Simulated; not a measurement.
# AgBr: band gap by functional

AgBr in the cubic space group Fm3̄m; a = 5.740 Å. Every run used the same cell, in Quantum ESPRESSO.

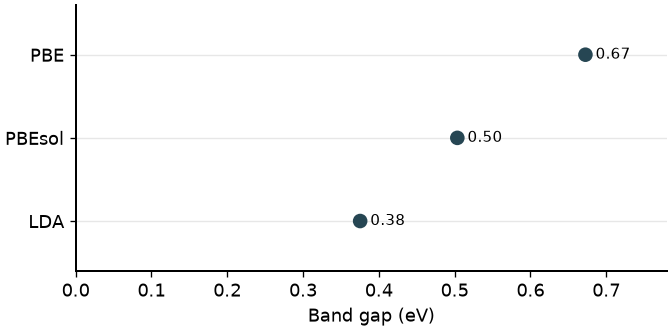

LDA gives the smallest gap, 0.38 eV, and PBE the largest, 0.67 eV. All place the valence top at L and the conduction bottom at Γ. Spin–orbit coupling is left out of all these runs; it would lower the gaps somewhat.

Values given without a source come from calculations.

Measured cost of this study's runs, whether or not they are used above (LDA, AgBr, 2 atoms), on shared hosts:

| program | run | k-mesh | cutoff | dense mesh | hardware | runs | wall time |
| --- | --- | --- | --- | --- | --- | --- | --- |
| Quantum ESPRESSO's pw.x | SCF | 6×6×6 to 10×10×10 | 40 Ry to 86 Ry | – | 8 MPI ranks of Arm Neoverse N1 | 11 | 5 to 25 s each |
| Quantum ESPRESSO's pw.x | states at fixed density | 16×16×16 to 20×20×20 | 40 Ry to 86 Ry | 16×16×16 to 20×20×20 | 8 MPI ranks of Arm Neoverse N1 | 4 | 6.8 to 51 s each |
| Quantum ESPRESSO's pw.x | bands at fixed density | – | 40 Ry to 86 Ry | – | 8 MPI ranks of Arm Neoverse N1 | 10 | 2.1 to 31 s each |
| BoltzTraP2 | BoltzTraP2 interpolation and integration | – | – | 16×16×16 to 20×20×20 | 8 threads of Arm Neoverse N1 | 4 | 6.4 to 8 s each |
| Quantum ESPRESSO's ph.x | phonons by linear response | 10×10×10 | 86 Ry | – | 8 MPI ranks of Arm Neoverse N1 | 1 | 8.3 min |
| Quantum ESPRESSO's dynmat.x | zone-centre modes, IR and Raman | 10×10×10 | 86 Ry | – | 1 thread of Arm Neoverse N1 | 2 | 0.49 to 0.5 s each |
| Quantum ESPRESSO's pw.x | cell relaxation | 10×10×10 | 86 Ry | – | 8 MPI ranks of Arm Neoverse N1 | 1 | 92 s |

Each time is that of one step. Some steps read the files of earlier runs, which need not all be listed here.

[This study's Quantum ESPRESSO runs used version 7.5.]
